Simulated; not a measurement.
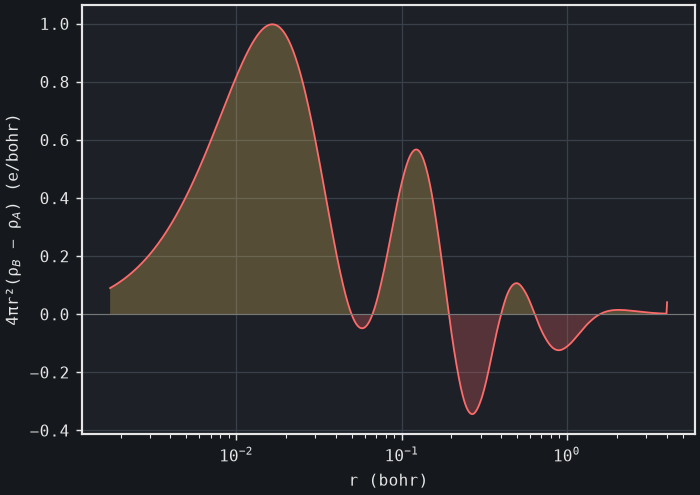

The copper ion Cu⁺ in [Ar] 3d10 was computed at two levels of relativity: the non-relativistic run; the scalar-relativistic run. Computed with the in-house radial solver. Models: non-relativistic Kohn-Sham, PBEsol, spin-unpolarised, spherical densities, point nucleus and scalar-relativistic Kohn-Sham, PBEsol, spin-unpolarised, spherical densities, finite nucleus.

The plot shows the radial density of run B less that of run A; on the logarithmic r axis, areas aren't charges.

Question: Assign A and B and describe the change of the density.

Answer: A is the non-relativistic run; B is the scalar-relativistic run. B holds 0.11 electrons more than A where the difference is positive (most at r = 0.017 bohr) and 0.11 electrons fewer where it is negative (most at r = 0.27 bohr), with no net change. Relativity draws the inner s and p1/2 density in, so the more relativistic run gains charge close to the nucleus.

Cost: two timed runs behind this needed 0.09 s of wall time each, on one thread (processor not recorded).
